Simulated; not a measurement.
# BaTiO3 (charge +1): single-point calculation

The run: single-point calculation of BaTiO3 (10 atoms in the cell, total charge +1). Method and program: DFT, PBE, plane waves, PAW, Ueff = 4 eV on Ti d, no spin polarisation.

The structure derives from a Materials Project entry. Figures and captions count atoms from 1; the log counts them from 0 in places.

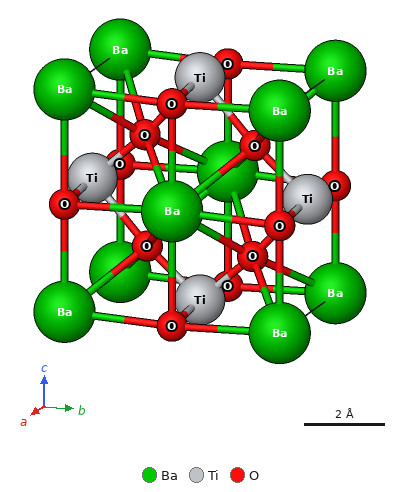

The structure (ball-and-stick view of the cell of the calculation, seen slightly off an axis). An atom can appear more than once, as a periodic image.

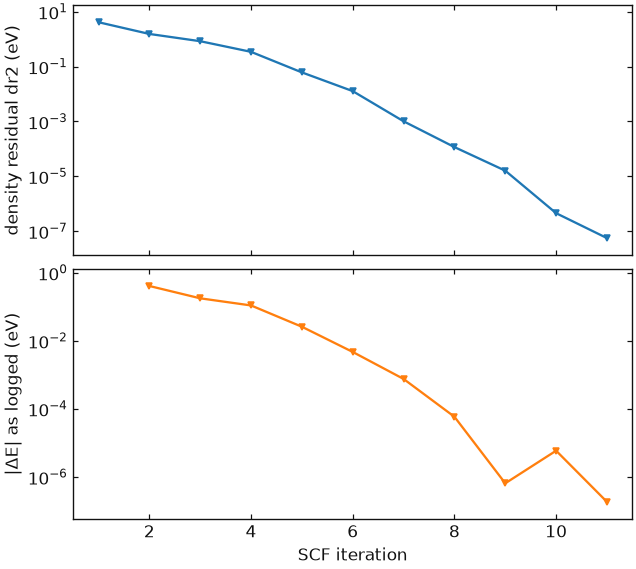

Convergence of the self-consistent field: density residual dr2 and size of the energy change against the SCF iteration. The residual falls at every step.

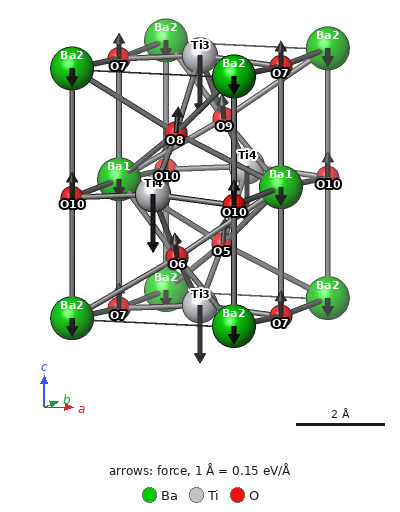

Forces on the atoms as black arrows (ball-and-stick view of the cell of the calculation, seen slightly off an axis; atoms are numbered from 1 in the order of the input). The largest act on Ti3, Ti4 (0.20 eV/Å); all 6 O atoms (0.09 eV/Å); Ba1, Ba2 (0.07 eV/Å). The geometry is not a stationary point of this energy.

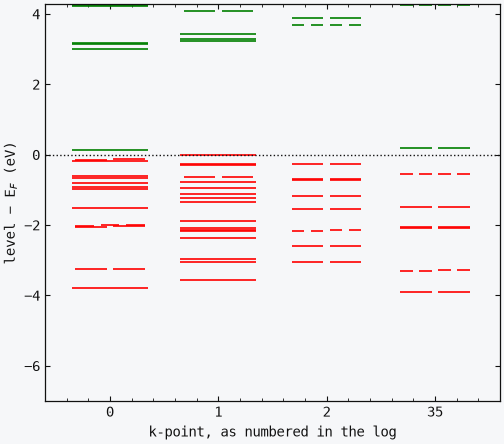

Kohn–Sham levels near the Fermi level (dotted) at the few k-points that the log prints; levels within 0.02 eV of each other stand side by side. The system is metallic on the full mesh.

These pictures come from the run below.

Input
```yaml
crystal:
  lattice:
    - [4.0071819528, 0.0, 0.0]
    - [0.0, 5.747190031, 0.0]
    - [0.0, 0.0, 5.7739624991]
  atoms:
    - { symbol: Ba, position: [0.0, 0.5, 0.5048291863] }
    - { symbol: Ba, position: [0.0, 0.0, 0.0048291863] }
    - { symbol: Ti, position: [0.5, 0.5, 0.0166595092] }
    - { symbol: Ti, position: [0.5, 0.0, 0.5166595092] }
    - { symbol: O, position: [0.5, 0.7445768166, 0.2350938305] }
    - { symbol: O, position: [0.5, 0.2554231834, 0.2350938305] }
    - { symbol: O, position: [0.0, 0.5, 0.9882236435] }
    - { symbol: O, position: [0.5, 0.2445768166, 0.7350938305] }
    - { symbol: O, position: [0.5, 0.7554231834, 0.7350938305] }
    - { symbol: O, position: [0.0, 0.0, 0.4882236435] }
basis:
  ecutwfc: 420
kpoints:
  mp_grid: { grid: [6, 4, 4] }
hamiltonian:
  xc: pbe
  hubbard: { sites: [{ species: Ti, l: d, u_eff: 4.0 }] }
scf:
  occupations: { method: gaussian, width: 0.02 }
  lower_state_search: "off"
output:
  forces: true
  eigenvalues: true
  stress: true
total_charge: 1
```

Command:
```bash
dft run input.yaml --threads 1 --pin off --max-ram 2560MiB --backend cpu --events-out ev --progress --plain --runs-dir out
```

Output
```
Ba: projections on atomic orbitals take those of the free atom [Kr 4d10] 5s2 5p6 6s2, of charge +0.00 (hamiltonian.pseudopotentials.projection_atoms); the dataset's partial waves leave at most 9.7e-6 of an orbital's norm unspanned inside its sphere
Ti: projections on atomic orbitals take those of the free atom [Ne] 3s2 3p6 3d2 4s2, of charge +0.00 (hamiltonian.pseudopotentials.projection_atoms); the dataset's partial waves leave at most 4.1e-7 of an orbital's norm unspanned inside its sphere
O: projections on atomic orbitals take those of the free atom [He] 2s2 2p4, of charge +0.00 (hamiltonian.pseudopotentials.projection_atoms); the dataset's partial waves leave at most 1.9e-8 of an orbital's norm unspanned inside its sphere
Engine: dft, aarch64-unknown-linux-gnu
Pseudopotentials: kind: paw
Pseudopotential: Ba, paw, valence charge 10, recommended cutoff 420 eV (normal), Ba.paw
Pseudopotential: Ti, paw, valence charge 12, recommended cutoff 420 eV (normal), Ti.paw
Pseudopotential: O, paw, valence charge 6, recommended cutoff 420 eV (normal), O.paw
Functional definition: PBE
  parameter kappa = 0.804
  parameter beta = 0.06672455060314922
  exchange = pbe_x(kappa = kappa, mu = beta*pi^2/3)
  correlation = pbe_c(beta = beta)
Crystal: 10 atoms, lattice volume = 132.975 Å³
Basis set: ecut = 420 eV, 2633 PW (Γ), exchange–correlation on 54×80×80 points (8 copies of the dense FFT grid, shifted against one another)
Bands: 50, of which v1, the nominal top of the filled ones, is band 40 counted from 1 (39 counted from 0)
Symmetry: 8 space group operations
Space group: Amm2 (ITA 38), of the structure as read, at distance tolerance 5.1e-5 Å
k-points: 36 of 96 (time reversal used)
Non-local potential: Ba, projectors of the file, l = 0: 3, l = 1: 2, l = 2: 2, l = 3: 2
Non-local potential: Ti, projectors of the file, l = 0: 3, l = 1: 2, l = 2: 3, l = 3: 1
Non-local potential: O, projectors of the file, l = 0: 2, l = 1: 2, l = 2: 1
PAW form: soft (Blöchl's): semilocal exchange-correlation on the pseudo side does not see the compensation charge
PAW one-centre angular grid: Ba, 194 points (default); XC on 64 Gauss nodes
PAW one-centre angular grid: Ti, 590 points (default); XC on 64 Gauss nodes
PAW one-centre angular grid: O, 110 points (default); XC on 64 Gauss nodes
Initial density: superposition of atomic densities (chi_scale 0.1, normalization cell, long waves of neutral atoms scaled as one to the charged cell's electrons under a Hubbard term (reshape's long-wave potential 0.00 eV rms, cloud 2.81 Å wide))
Initial wavefunctions: pseudopotential atomic-orbital guess
Functional: x = pbe(κ = 0.804, μ = 0.2195149727645171), c = pbe(β = 0.06672455060314922)
SCF iter   1: F=—  HF=-20322.631350 eV  |F-HF|=—  |Δ(HF+E_count)|=         —  Δρ=4.94e-2  dr2=4.12e0  ethr=3.10e-3  ⟨swp⟩=7.1  Hψ=7813  notcnv=0
preconditioner: auto → Kerker (q_TF=auto, 2.502 Å⁻¹)  [metal: Δε(μ)=0.012 eV  Ē_g=11.490 eV  σ=0.020 eV  W_gap=0.30  n_scr=38 (ndim 8)  ℏωp=24.7 eV  f_vac=0.000  D(μ)=8.10/eV (n_scr^D=72)]
SCF iter   2: F=—  HF=-20322.228803 eV  |F-HF|=—  |Δ(HF+E_count)|=   4.03e-1  Δρ=3.05e-2  dr2=1.54e0  ethr=3.10e-3  ⟨swp⟩=3.0  Hψ=2606  notcnv=0  defer=121
SCF iter   3: F=—  HF=-20322.054053 eV  |F-HF|=—  |Δ(HF+E_count)|=   1.75e-1  Δρ=2.28e-2  dr2=8.38e-1  ethr=1.95e-3  ⟨swp⟩=2.2  Hψ=2948  notcnv=0  defer=121
SCF iter   4: F=—  HF=-20321.945628 eV  |F-HF|=—  |Δ(HF+E_count)|=   1.08e-1  Δρ=1.63e-2  dr2=3.43e-1  ethr=1.06e-3  ⟨swp⟩=2.3  Hψ=2949  notcnv=0  defer=95
SCF iter   5: F=—  HF=-20321.919980 eV  |F-HF|=—  |Δ(HF+E_count)|=   2.56e-2  Δρ=6.80e-3  dr2=6.11e-2  ethr=4.34e-4  ⟨swp⟩=2.1  Hψ=2440  notcnv=0  defer=90
SCF iter   6: F=—  HF=-20321.915328 eV  |F-HF|=—  |Δ(HF+E_count)|=   4.65e-3  Δρ=3.11e-3  dr2=1.27e-2  ethr=7.73e-5  ⟨swp⟩=2.1  Hψ=2561  notcnv=0  defer=101
SCF iter   7: F=—  HF=-20321.914578 eV  |F-HF|=—  |Δ(HF+E_count)|=   7.49e-4  Δρ=1.07e-3  dr2=1.01e-3  ethr=1.61e-5  ⟨swp⟩=2.2  Hψ=3112  notcnv=0  defer=101
SCF iter   8: F=—  HF=-20321.914520 eV  |F-HF|=—  |Δ(HF+E_count)|=   5.81e-5  Δρ=3.02e-4  dr2=1.16e-4  ethr=1.28e-6  ⟨swp⟩=1.7  Hψ=1984  notcnv=0  defer=97
SCF iter   9: F=—  HF=-20321.914521 eV  |F-HF|=—  |Δ(HF+E_count)|=   6.45e-7  Δρ=1.10e-4  dr2=1.60e-5  ethr=1.47e-7  ⟨swp⟩=2.4  Hψ=2754  notcnv=0  defer=97
SCF iter  10: F=—  HF=-20321.914515 eV  |F-HF|=—  |Δ(HF+E_count)|=   5.85e-6  Δρ=1.36e-5  dr2=4.52e-7  ethr=2.03e-8  ⟨swp⟩=1.3  Hψ=1762  notcnv=0  defer=97
SCF iter  11: F=-20321.914515 eV  HF=-20321.914515 eV  |F-HF|=2.90e-8  |Δ(HF+E_count)|=   1.84e-7  Δρ=5.57e-6  dr2=5.59e-8  ethr=1.27e-10  ⟨swp⟩=12.9  Hψ=8815  notcnv=0
SCF 1 converged in 11 iterations: F = -20321.914515 eV  dr2 = 5.59e-8
  greatest PAW one-centre occupation: 0.999 electrons in one spin orbital (limit 2), on the Ti atom at site 3 (counted from 0), in its partial waves of l = 0
SCF converged after 11 iterations
Free energy (F): -20321.914515 eV
Harris-Foulkes:  -20321.914515 eV  (|F-HF|=2.90e-8)
Internal energy: -20321.912142 eV  (E = F + TS)
E sigma→0 (E₀):  -20321.913329 eV
Entropy (-TS):   -0.002373 eV (-0.237 meV/atom)
Fermi energy:    9.408713 eV
--- Per-component energies (eV) ---
  E_band       = -344.032387
  E_kinetic    = 1916.281010
  E_local      = -4290.168064  (includes V_loc(G=0)·N_el)
  E_nonlocal   = 401.804305
  E_hartree    = 1655.837726
  E_xc         = -971.282651
  E_vxc        = -1076.817826  (∫ρ·V_xc dr)
  E_hubbard    = 6.565560  (on-site DFT+U / exact-exchange correction)
  E_vhub       = 4.652116  (the Hubbard potential's part of the band-sum identity)
  E_paw        = -13484.239125  (= ΣΔE_a)
  E_vpaw       = -611.478370  (= ΣTr[D̂ρ^β])
  E_aug_tail   = 0.014669  (compensation charges beyond the density's cutoff)
  E_ewald      = -5556.725571
  E_smearing   = -0.002373  (= −TS)
  E_closure    = -0.000000  (closes the sum)
  E_deformation_potential = 20.905755  (in the stress; not in F)
  Σ components = -20321.914515   (vs F -20321.914515, Δ=0.00e0)
--- Forces (eV/Å), atoms counted from 1 ---
  atom   1  Ba    -0.00000000     0.00000000    -0.06571715
  atom   2  Ba    -0.00000000     0.00000000    -0.06571715
  atom   3  Ti     0.00000000     0.00000000    -0.20448425
  atom   4  Ti     0.00000000     0.00000000    -0.20448425
  atom   5  O      0.00000000     0.02157466     0.08988404
  atom   6  O      0.00000000    -0.02157466     0.08988404
  atom   7  O      0.00000000     0.00000000     0.09044261
  atom   8  O      0.00000000     0.02157466     0.08988404
  atom   9  O      0.00000000    -0.02157466     0.08988404
  atom  10  O      0.00000000     0.00000000     0.09044261
  max |Σ_I F_I| component: 1.86e-5 eV/Å
--- Stress (GPa, compression-positive) ---
        8.765543       0.000000      -0.000000
        0.000000       9.357784       0.000000
        0.000000       0.000000       9.073334
  P = ⅓ Tr σ = 9.0656 GPa (90.656 kbar)
--- Band table (eV; the first three rows and the last of 36) ---
  k-point 0: bands = ["-47.8053", "-47.8036", "-24.0245", "-24.0162", "-23.9922", "-23.9837", "-23.9653", "-23.9626", "-14.5490", "-14.3643", "-7.1045", "-6.7470", "-6.4185", "-6.4132", "-6.3730", "-6.3504", "0.1955", "0.1994", "0.2266", "0.2282", "0.2729", "0.6166", "5.6051", "6.1673", "6.1684", "7.3665", "7.3787", "7.3891", "7.3981", "7.3998", "7.8966", "8.4393", "8.4923", "8.6169", "8.7557", "8.8069", "9.2427", "9.2675", "9.2825", "9.5496", "12.4101", "12.5453", "12.5968", "13.6234", "13.6619", "13.7170", "13.7861", "13.8933", "14.4757", "15.2003"]
  k-point 1: bands = ["-47.8051", "-47.8039", "-24.0200", "-24.0113", "-23.9971", "-23.9883", "-23.9649", "-23.9630", "-14.5204", "-14.3898", "-7.1029", "-6.8979", "-6.4021", "-6.3607", "-6.3581", "-6.3423", "0.2055", "0.2252", "0.3193", "0.3210", "0.3532", "0.5638", "5.8392", "6.3497", "6.4424", "7.0324", "7.2404", "7.2809", "7.3324", "7.5261", "8.0677", "8.1807", "8.2869", "8.4647", "8.6390", "8.7724", "8.7762", "9.1070", "9.1512", "9.4015", "12.6405", "12.7067", "12.8261", "13.4847", "13.4925", "13.7155", "13.9121", "14.3061", "14.4280", "15.6749"]
  k-point 2: bands = ["-47.8046", "-47.8046", "-24.0087", "-24.0087", "-23.9997", "-23.9997", "-23.9639", "-23.9639", "-14.4536", "-14.4536", "-7.0568", "-7.0568", "-6.3784", "-6.3784", "-6.3254", "-6.3254", "0.2177", "0.2177", "0.4400", "0.4400", "0.4670", "0.4670", "6.3590", "6.3590", "6.8031", "6.8031", "7.2454", "7.2454", "7.2602", "7.2602", "7.8703", "7.8703", "8.2438", "8.2438", "8.6863", "8.6863", "8.7063", "8.7063", "9.1468", "9.1468", "13.0958", "13.0958", "13.1058", "13.1058", "13.2892", "13.2892", "14.2341", "14.2341", "15.4231", "15.4231"]
  k-point 35: bands = ["-47.8034", "-47.8034", "-24.0205", "-24.0205", "-24.0056", "-24.0056", "-23.9843", "-23.9843", "-14.3543", "-14.3543", "-6.6675", "-6.6675", "-6.4199", "-6.4199", "-6.4099", "-6.4099", "0.1363", "0.1363", "0.1639", "0.1639", "0.5825", "0.5825", "5.5001", "5.5001", "6.1057", "6.1057", "6.1198", "6.1198", "7.3192", "7.3192", "7.3506", "7.3506", "7.9247", "7.9247", "8.8569", "8.8569", "8.8700", "8.8700", "9.6006", "9.6006", "13.6539", "13.6539", "13.6609", "13.6609", "13.9490", "13.9490", "14.2860", "14.2860", "16.9819", "16.9819"]
Occupation matrices written to [file]
```

Results in brief

```json
{"quantity": "outcome", "value": "converged"}
{"quantity": "space group (tolerance 0.01 Å)", "value": "Amm2 (38)"}
{"quantity": "electrons treated", "value": "79"}
{"quantity": "free energy", "value": "−20321.9145 eV"}
{"quantity": "Fermi energy", "value": "9.409 eV"}
{"quantity": "gap on the k-point mesh", "value": "none (metallic)"}
{"quantity": "pressure", "value": "9.07 GPa"}
{"quantity": "largest force (length of the vector)", "value": "0.204 eV/Å"}
{"quantity": "hardware", "value": "1 thread of Arm Neoverse V1, 24 GiB of memory available, shared host"}
{"quantity": "wall time", "value": "37 s"}
{"quantity": "peak memory", "value": "0.58 GiB"}
```

Notes

Settings chosen away from the usual ones: scf.lower_state_search set to off; total_charge set to 1. The cell is charged and computed with a neutralising background, so its energy and pressure depend on the cell and aren't those of a real crystal. The cell holds an odd number of electrons but the run has no spin polarisation, so a band is left half filled.
